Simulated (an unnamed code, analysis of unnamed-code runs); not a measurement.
# Preparing SrClF (P4/nmm) as a host crystal, part 3 of 3

Aim: the runs on the perfect crystal SrClF (P4/nmm) that a defect calculation needs first.

unnamed code; plane-wave PAW DFT, LDA; single point of the host's primitive cell on a dense mesh (the session's first sound run).

So far: The structure; Primitive cell on a dense mesh; Self-consistent run; Defect free supercell relaxed from its symmetric sites.

## Step 5: Defect free supercell relaxed from displaced atoms

This step: plane-wave PAW DFT, LDA; relaxation of the defect-free supercell from random displacements, a test of the host's stability (unnamed code).

pristine.rattled/input.yaml reads:

```yaml
crystal:
  lattice:
    - [12.0543866765, 0.0, 0.0]
    - [0.0, 12.0543866765, 0.0]
    - [0.0, 0.0, 13.5964275676]
  atoms:
    - { symbol: Sr, position: [0.0, 0.1666666667, 0.3990293767] }
    - { symbol: Sr, position: [0.1666666667, 0.0, 0.1009706233] }
    - { symbol: Cl, position: [0.1666666667, 0.0, 0.321947629] }
    - { symbol: Cl, position: [0.0, 0.1666666667, 0.178052371] }
    - { symbol: F, position: [0.1666666667, 0.1666666667, 0.0] }
    - { symbol: F, position: [0.0, 0.0, 0.0] }
    - { symbol: Sr, position: [0.0, 0.1666666667, 0.8990293767] }
    - { symbol: Sr, position: [0.1666666667, 0.0, 0.6009706233] }
    - { symbol: Cl, position: [0.1666666667, 0.0, 0.821947629] }
    - { symbol: Cl, position: [0.0, 0.1666666667, 0.678052371] }
    - { symbol: F, position: [0.1666666667, 0.1666666667, 0.5] }
    - { symbol: F, position: [0.0, 0.0, 0.5] }
    - { symbol: Sr, position: [0.0, 0.5, 0.3990293767] }
    - { symbol: Sr, position: [0.1666666667, 0.3333333333, 0.1009706233] }
    - { symbol: Cl, position: [0.1666666667, 0.3333333333, 0.321947629] }
    - { symbol: Cl, position: [0.0, 0.5, 0.178052371] }
    - { symbol: F, position: [0.1666666667, 0.5, 0.0] }
    - { symbol: F, position: [0.0, 0.3333333333, 0.0] }
    - { symbol: Sr, position: [0.0, 0.5, 0.8990293767] }
    - { symbol: Sr, position: [0.1666666667, 0.3333333333, 0.6009706233] }
    - { symbol: Cl, position: [0.1666666667, 0.3333333333, 0.821947629] }
    - { symbol: Cl, position: [0.0, 0.5, 0.678052371] }
    - { symbol: F, position: [0.1666666667, 0.5, 0.5] }
    - { symbol: F, position: [0.0, 0.3333333333, 0.5] }
    - { symbol: Sr, position: [0.0, 0.8333333333, 0.3990293767] }
    - { symbol: Sr, position: [0.1666666667, 0.6666666667, 0.1009706233] }
    - { symbol: Cl, position: [0.1666666667, 0.6666666667, 0.321947629] }
    - { symbol: Cl, position: [0.0, 0.8333333333, 0.178052371] }
    - { symbol: F, position: [0.1666666667, 0.8333333333, 0.0] }
    - { symbol: F, position: [0.0, 0.6666666667, 0.0] }
[... 72 atom lines left out ...]
    - { symbol: Sr, position: [0.6666666667, 0.8333333333, 0.8990293767] }
    - { symbol: Sr, position: [0.8333333333, 0.6666666667, 0.6009706233] }
    - { symbol: Cl, position: [0.8333333333, 0.6666666667, 0.821947629] }
    - { symbol: Cl, position: [0.6666666667, 0.8333333333, 0.678052371] }
    - { symbol: F, position: [0.8333333333, 0.8333333333, 0.5] }
    - { symbol: F, position: [0.6666666667, 0.6666666667, 0.5] }
basis:
  ecutwfc: 420
  xc_grid: 2
hamiltonian:
  xc: lda
kpoints:
  mp_grid: { grid: [1, 1, 1] }
scf:
  occupations: { method: fermi_dirac, width: 0.01 }
  max_iter: 80
output:
  forces: true
relax:
  f_tol: 0.01
  max_steps: 120
  random_displacement: { amplitude: 0.08, seed: 57 }
checkpoint:
  write: "../pristine.rattled.run"
  compress: false
  write_wavefunctions: false
  write_every: 100000
```

Started as:

```sh
dft run input.yaml --threads 4 --pin off --max-ram 15073MiB --backend cpu --events-out ev --progress --plain --runs-dir out
```

Numbers of over 12 decimals in the logs are rounded to 6 here.

Log:

```text
[...]
Crystal: 108 atoms, lattice volume = 1975.673 Å³
Basis set: ecut = 420 eV, 38661 PW (Γ), exchange–correlation on 162×162×192 points (8 copies of the dense FFT grid, shifted against one another)
Bands: 540, of which v1, the nominal top of the filled ones, is band 432 counted from 1 (431 counted from 0)
Symmetry: 1 space group operations
k-points: 1
[...]
SCF iter   1: F=—  HF=-190417.500784 eV  |F-HF|=—  |Δ(HF+E_count)|=         —  Δρ=1.34e-2  dr2=2.68e0  ethr=1.77e-3  ⟨swp⟩=8.0  Hψ=2780  notcnv=0  defer=95
[...]
SCF iter   7: F=-190416.777858 eV  HF=-190416.777859 eV  |F-HF|=4.74e-7  |Δ(HF+E_count)|=   8.32e-6  Δρ=1.02e-5  dr2=1.31e-6  ethr=2.89e-10  ⟨swp⟩=5.0  Hψ=1846  notcnv=0
SCF 1 converged in 7 iterations: F = -190416.777858 eV  dr2 = 1.31e-6
[...]
relax step   1: F+E_penalty+E_count = -190416.77785826 eV  Δ(F+E_penalty+E_count) = +0.000e0 eV  max|allowed force component| = 9.382e-1 eV/Å  Δτ_max = 0.0000 Å  (7 SCF iters, dr2 threshold 2.50e-6 eV, accepted)
[... the SCF cycles and remarks between the steps are left out from here to the last step ...]
relax step   2: F+E_penalty+E_count = -190417.58024016 eV  Δ(F+E_penalty+E_count) = -8.024e-1 eV  max|allowed force component| = 1.002e0 eV/Å  Δτ_max = 0.1897 Å  (7 SCF iters, dr2 threshold 5.50e-5 eV, accepted)
relax step   3: F+E_penalty+E_count = -190418.63459573 eV  Δ(F+E_penalty+E_count) = -1.054e0 eV  max|allowed force component| = 1.933e-2 eV/Å  Δτ_max = 0.1176 Å  (6 SCF iters, dr2 threshold 6.28e-5 eV, accepted)
relax step   4: F+E_penalty+E_count = -190418.63460132 eV  Δ(F+E_penalty+E_count) = -5.598e-6 eV  max|allowed force component| = 1.925e-2 eV/Å  Δτ_max = 0.0000 Å  (4 SCF iters, accepted)
SCF iter   1: F=—  HF=-190418.632375 eV  |F-HF|=—  |Δ(HF+E_count)|=         —  Δρ=3.27e-4  dr2=1.83e-3  ethr=3.46e-6  ⟨swp⟩=4.0  Hψ=854  notcnv=0  defer=104
[...]
SCF iter   6: F=-190418.635560 eV  HF=-190418.635560 eV  |F-HF|=6.98e-10  |Δ(HF+E_count)|=   2.18e-8  Δρ=9.45e-7  dr2=1.25e-8  ethr=1.16e-11  ⟨swp⟩=4.0  Hψ=1548  notcnv=0
SCF 5 converged in 6 iterations: F = -190418.635560 eV  dr2 = 1.25e-8
relax step   5: F+E_penalty+E_count = -190418.63556007 eV  Δ(F+E_penalty+E_count) = -9.587e-4 eV  max|allowed force component| = 8.882e-4 eV/Å  Δτ_max = 0.0072 Å  (6 SCF iters, accepted)
SCF converged after 6 iterations
Free energy (F): -190418.635560 eV
[...]
Internal energy: -190418.635560 eV  (E = F + TS)
E sigma→0 (E₀):  -190418.635560 eV
Fermi energy:    7.908742 eV
[...]
--- Forces (eV/Å), atoms counted from 1 ---
  atom   1  Sr     0.00027918    -0.00030603    -0.00062196
  atom   2  Sr     0.00009043     0.00008691     0.00058063
  atom   3  Cl     0.00025537     0.00010721    -0.00023544
  atom   4  Cl    -0.00018433    -0.00008097    -0.00000805
  atom   5  F     -0.00002232    -0.00000445    -0.00015761
  atom   6  F      0.00023856    -0.00011733    -0.00006010
  atom   7  Sr     0.00016849     0.00033708    -0.00006141
  atom   8  Sr    -0.00006405     0.00000337     0.00054657
  atom   9  Cl     0.00009891    -0.00030218    -0.00013017
  atom  10  Cl    -0.00012927    -0.00005828     0.00069947
  atom  11  F     -0.00002805    -0.00006956     0.00013604
  atom  12  F     -0.00025609    -0.00034147     0.00068395
  atom  13  Sr     0.00019081     0.00001999    -0.00012388
  atom  14  Sr     0.00042390     0.00042983     0.00043288
  atom  15  Cl    -0.00018740    -0.00019889    -0.00031460
  atom  16  Cl     0.00012641     0.00009294     0.00029788
  atom  17  F     -0.00000897     0.00005599     0.00054668
  atom  18  F      0.00006015     0.00011099     0.00018453
  atom  19  Sr    -0.00019994     0.00002451    -0.00076007
  atom  20  Sr     0.00020025    -0.00054831     0.00045838
  atom  21  Cl    -0.00016897     0.00014037    -0.00026613
  atom  22  Cl     0.00004806     0.00033366     0.00007416
  atom  23  F     -0.00013131     0.00012724    -0.00013043
  atom  24  F     -0.00003435     0.00005585     0.00004564
  atom  25  Sr    -0.00010393    -0.00006028    -0.00014709
  atom  26  Sr    -0.00002471     0.00016305     0.00016948
  atom  27  Cl     0.00038215     0.00020220    -0.00057202
  atom  28  Cl     0.00036458    -0.00029294     0.00014000
  atom  29  F      0.00005536    -0.00015823     0.00008504
  atom  30  F      0.00017583    -0.00013428     0.00045747
  atom  31  Sr    -0.00011202     0.00024349    -0.00088862
  atom  32  Sr    -0.00043679     0.00006109     0.00028592
  atom  33  Cl     0.00006168     0.00017713    -0.00019968
  atom  34  Cl     0.00005381    -0.00036078     0.00047950
  atom  35  F      0.00018361     0.00006783    -0.00000617
  atom  36  F      0.00000684     0.00014939    -0.00008125
  atom  37  Sr     0.00046821     0.00024387    -0.00029362
  atom  38  Sr     0.00035114     0.00001928     0.00068668
  atom  39  Cl     0.00009288     0.00013696     0.00007778
  atom  40  Cl     0.00023569    -0.00000221     0.00011509
[...]
atom  97  Sr    -0.00006838     0.00003803    -0.00036888
  atom  98  Sr    -0.00004366     0.00018877    -0.00004243
  atom  99  Cl     0.00005166     0.00028837    -0.00059741
  atom 100  Cl     0.00005045     0.00044006     0.00051833
  atom 101  F     -0.00036238     0.00017918    -0.00021044
  atom 102  F     -0.00016264    -0.00017735     0.00033390
  atom 103  Sr    -0.00047170    -0.00020919    -0.00047714
  atom 104  Sr     0.00042004     0.00010607     0.00081078
  atom 105  Cl    -0.00026160    -0.00007709    -0.00038798
  atom 106  Cl    -0.00024512    -0.00031889     0.00015419
  atom 107  F      0.00019629    -0.00005497    -0.00001352
  atom 108  F     -0.00021620    -0.00018415    -0.00010233
  max |Σ_I F_I| component: 4.02e-5 eV/Å
--- Relaxed structure (5 steps of the walk, 5 accepted, 0 SCFs on fresh bases) ---
  F+E_penalty+E_count = -190418.63556007 eV   max|allowed force component| = 8.882e-4 eV/Å
  atoms:
    - { symbol: Sr, position: [-0.000255, 0.166597, 0.399274] }
    - { symbol: Sr, position: [0.166413, -9.380213685831196e-5, 0.101237] }
    - { symbol: Cl, position: [0.166408, -9.063929042772568e-5, 0.322178] }
    - { symbol: Cl, position: [-0.000245, 0.166584, 0.178345] }
    - { symbol: F, position: [0.166415, 0.166569, 0.000257] }
    - { symbol: F, position: [-0.000254, -8.848829699629248e-5, 0.000262] }
    - { symbol: Sr, position: [-0.000249, 0.166566, 0.899265] }
    - { symbol: Sr, position: [0.166418, -7.864147431417764e-5, 0.601226] }
    - { symbol: Cl, position: [0.166416, -7.966568250646605e-5, 0.822172] }
    - { symbol: Cl, position: [-0.000244, 0.166585, 0.678314] }
    - { symbol: F, position: [0.166419, 0.166594, 0.500250] }
    - { symbol: F, position: [-0.000246, -7.301874139099754e-5, 0.500233] }
    - { symbol: Sr, position: [-0.000255, 0.499917, 0.399280] }
    - { symbol: Sr, position: [0.166409, 0.333232, 0.101237] }
    - { symbol: Cl, position: [0.166423, 0.333265, 0.322183] }
    - { symbol: Cl, position: [-0.000252, 0.499904, 0.178333] }
    - { symbol: F, position: [0.166420, 0.499904, 0.000251] }
    - { symbol: F, position: [-0.000248, 0.333232, 0.000251] }
    - { symbol: Sr, position: [-0.000239, 0.499903, 0.899276] }
    - { symbol: Sr, position: [0.166421, 0.333259, 0.601238] }
    - { symbol: Cl, position: [0.166430, 0.333232, 0.822177] }
    - { symbol: Cl, position: [-0.000249, 0.499902, 0.678341] }
    - { symbol: F, position: [0.166423, 0.499920, 0.500268] }
    - { symbol: F, position: [-0.000251, 0.333256, 0.500257] }
    - { symbol: Sr, position: [-0.000249, 0.833247, 0.399273] }
    - { symbol: Sr, position: [0.166418, 0.666572, 0.101243] }
    - { symbol: Cl, position: [0.166404, 0.666572, 0.322192] }
    - { symbol: Cl, position: [-0.000258, 0.833244, 0.178340] }
    - { symbol: F, position: [0.166418, 0.833244, 0.000256] }
    - { symbol: F, position: [-0.000245, 0.666573, 0.000254] }
    - { symbol: Sr, position: [-0.000243, 0.833239, 0.899281] }
    - { symbol: Sr, position: [0.166426, 0.666585, 0.601246] }
    - { symbol: Cl, position: [0.166422, 0.666574, 0.822176] }
    - { symbol: Cl, position: [-0.000246, 0.833265, 0.678324] }
    - { symbol: F, position: [0.166416, 0.833245, 0.500256] }
    - { symbol: F, position: [-0.000249, 0.666577, 0.500267] }
    - { symbol: Sr, position: [0.333074, 0.166585, 0.399269] }
    - { symbol: Sr, position: [0.499744, -9.490320221369765e-5, 0.101232] }
    - { symbol: Cl, position: [0.499746, -9.568842792407565e-5, 0.322167] }
    - { symbol: Cl, position: [0.333072, 0.166574, 0.178339] }
    - { symbol: F, position: [0.499748, 0.166570, 0.000260] }
    - { symbol: F, position: [0.333081, -9.20925217520616e-5, 0.000254] }
    - { symbol: Sr, position: [0.333085, 0.166570, 0.899269] }
    - { symbol: Sr, position: [0.499756, -7.991017502206279e-5, 0.601226] }
    - { symbol: Cl, position: [0.499768, -9.522744957413503e-5, 0.822179] }
    - { symbol: Cl, position: [0.333104, 0.166577, 0.678323] }
    - { symbol: F, position: [0.499748, 0.166589, 0.500234] }
    - { symbol: F, position: [0.333081, -8.537121283449434e-5, 0.500245] }
    - { symbol: Sr, position: [0.333087, 0.499924, 0.399285] }
    - { symbol: Sr, position: [0.499742, 0.333233, 0.101243] }
    - { symbol: Cl, position: [0.499738, 0.333275, 0.322181] }
    - { symbol: Cl, position: [0.333076, 0.499921, 0.178333] }
    - { symbol: F, position: [0.499751, 0.499913, 0.000258] }
    - { symbol: F, position: [0.333079, 0.333231, 0.000262] }
    - { symbol: Sr, position: [0.333091, 0.499907, 0.899288] }
    - { symbol: Sr, position: [0.499754, 0.333251, 0.601241] }
    - { symbol: Cl, position: [0.499760, 0.333233, 0.822195] }
    - { symbol: Cl, position: [0.333105, 0.499909, 0.678351] }
    - { symbol: F, position: [0.499757, 0.499923, 0.500272] }
    - { symbol: F, position: [0.333093, 0.333256, 0.500261] }
    - { symbol: Sr, position: [0.333086, 0.833247, 0.399277] }
    - { symbol: Sr, position: [0.499758, 0.666580, 0.101236] }
    - { symbol: Cl, position: [0.499753, 0.666575, 0.322182] }
    - { symbol: Cl, position: [0.333073, 0.833233, 0.178339] }
    - { symbol: F, position: [0.499757, 0.833246, 0.000257] }
    - { symbol: F, position: [0.333081, 0.666584, 0.000257] }
    - { symbol: Sr, position: [0.333088, 0.833242, 0.899273] }
    - { symbol: Sr, position: [0.499760, 0.666588, 0.601251] }
    - { symbol: Cl, position: [0.499765, 0.666587, 0.822194] }
    - { symbol: Cl, position: [0.333089, 0.833269, 0.678334] }
    - { symbol: F, position: [0.499757, 0.833245, 0.500255] }
    - { symbol: F, position: [0.333095, 0.666590, 0.500270] }
    - { symbol: Sr, position: [0.666415, 0.166586, 0.399271] }
    - { symbol: Sr, position: [0.833084, -8.788215141964381e-5, 0.101245] }
    - { symbol: Cl, position: [0.833076, -8.440966993251037e-5, 0.322169] }
    - { symbol: Cl, position: [0.666401, 0.166582, 0.178337] }
    - { symbol: F, position: [0.833090, 0.166575, 0.000266] }
    - { symbol: F, position: [0.666425, -9.04022842848243e-5, 0.000259] }
    - { symbol: Sr, position: [0.666425, 0.166574, 0.899279] }
    - { symbol: Sr, position: [0.833089, -7.848443305174413e-5, 0.601226] }
    - { symbol: Cl, position: [0.833098, -9.113596827250214e-5, 0.822175] }
    - { symbol: Cl, position: [0.666420, 0.166574, 0.678335] }
    - { symbol: F, position: [0.833079, 0.166590, 0.500248] }
    - { symbol: F, position: [0.666423, -8.2939495866306e-5, 0.500242] }
    - { symbol: Sr, position: [0.666406, 0.499917, 0.399278] }
    - { symbol: Sr, position: [0.833085, 0.333239, 0.101238] }
    - { symbol: Cl, position: [0.833074, 0.333261, 0.322180] }
    - { symbol: Cl, position: [0.666411, 0.499911, 0.178326] }
    - { symbol: F, position: [0.833101, 0.499903, 0.000252] }
    - { symbol: F, position: [0.666416, 0.333240, 0.000268] }
    - { symbol: Sr, position: [0.666430, 0.499904, 0.899289] }
    - { symbol: Sr, position: [0.833079, 0.333253, 0.601240] }
    - { symbol: Cl, position: [0.833092, 0.333228, 0.822187] }
    - { symbol: Cl, position: [0.666425, 0.499910, 0.678363] }
    - { symbol: F, position: [0.833070, 0.499911, 0.500267] }
    - { symbol: F, position: [0.666412, 0.333249, 0.500262] }
    - { symbol: Sr, position: [0.666419, 0.833246, 0.399269] }
    - { symbol: Sr, position: [0.833092, 0.666568, 0.101246] }
    - { symbol: Cl, position: [0.833081, 0.666565, 0.322191] }
    - { symbol: Cl, position: [0.666419, 0.833226, 0.178327] }
    - { symbol: F, position: [0.833100, 0.833240, 0.000268] }
    - { symbol: F, position: [0.666433, 0.666578, 0.000253] }
    - { symbol: Sr, position: [0.666438, 0.833246, 0.899280] }
    - { symbol: Sr, position: [0.833081, 0.666584, 0.601238] }
    - { symbol: Cl, position: [0.833103, 0.666582, 0.822181] }
    - { symbol: Cl, position: [0.666432, 0.833263, 0.678335] }
    - { symbol: F, position: [0.833082, 0.833251, 0.500251] }
    - { symbol: F, position: [0.666420, 0.666586, 0.500264] }
```

Elapsed: 1.8 min, on 4 threads of Arm Neoverse V1, shared host; peak memory 2.7 GiB.

Relaxation path:

```
step  energy less that of the first step (eV)  largest force component (eV/Å)
   1                                   0.0000                          0.9382
   2                                  -0.8024                          1.0024
   3                                  -1.8567                          0.0193
   4                                  -1.8567                          0.0192
   5                                  -1.8577                          0.0009
```

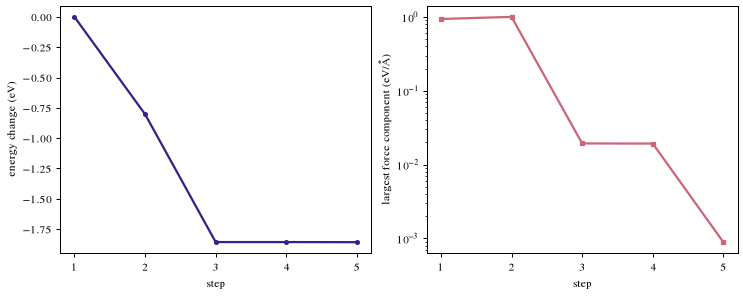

Energy and largest force along the relaxation.

The relaxation ends 17 meV an atom lower than the displaced start, with a largest force component of 8.9e-4 eV/Å.

## Step 6: Summary of results

* supercell relaxed in its symmetry less the displaced and relaxed one: 0.000 eV
* energy an atom at the zone centre alone less that on the dense mesh: 0.001 eV

What this shows: Step 5: The energy fell by 1.858 eV from the randomly displaced start; the atoms end within 0.005 Å of the sites as typed, once the mean shift is taken out. The displaced cell ends within 0.01 eV of the symmetric one relaxed in its symmetry, so no lower structure shows in this supercell. All at zero temperature.

[Logs are printed without paths, hosts, clocks, repeated set-up lines and the standing remarks that a program may print on its own settings, such as how far it seeks lower states.]

[Hosts, paths, dates, database ids (printed as entryN), source tags and the programs' standing remarks are cut or masked in the printed files.]

[Runs of the host that timed out are not shown.]

[For some hosts the program warned that the k-mesh of the response run may be too coarse for force constants and the static dielectric constant; such warnings are not always shown.]
